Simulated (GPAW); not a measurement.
# PdS₂: electron bands

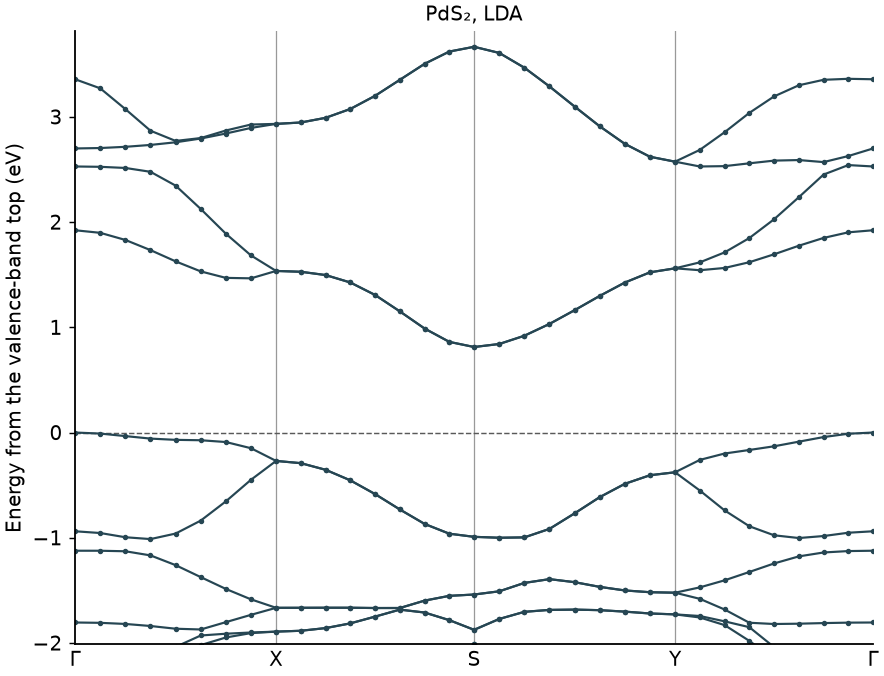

A single layer of PdS₂ with a rectangular cell, 1.1 Å from its lowest to its highest nuclei, a = 5.460 Å and b = 5.541 Å in the plane. These bands were taken from an LDA calculation by GPAW (a plane-wave cutoff of 450 eV). Dots are the computed points. Zero is the top of the valence band.

Along this path the valence-band top lies at Γ and the conduction-band bottom at S. That makes an indirect gap of 0.81 eV. Vertical transitions start at 1.56 eV, between X and Γ (about 25 % of the way from X). LDA as a rule gives too small a gap, so the measured one is probably larger. Spin–orbit coupling isn't included.

| point | highest filled (eV) | lowest empty (eV) | difference (eV) |
| --- | --- | --- | --- |
| Γ | 0.00 | 1.92 | 1.92 |
| X | −0.27 | 1.54 | 1.81 |
| S | −0.99 | 0.81 | 1.80 |
| Y | −0.38 | 1.56 | 1.94 |

Wall times in the study that this comes from, which may hold more runs than are used here (GPAW, LDA, PdS2, 6 atoms, cutoff 450 eV), all on 4 MPI ranks of Arm Neoverse N1, shared host:

| run | k-mesh | wall time |
| --- | --- | --- |
| SCF | 6×6×1 | 100 s |
| bands | – | 2.5 min |

Each time is that of one step. Some steps read the files of earlier runs, which need not all be listed here.
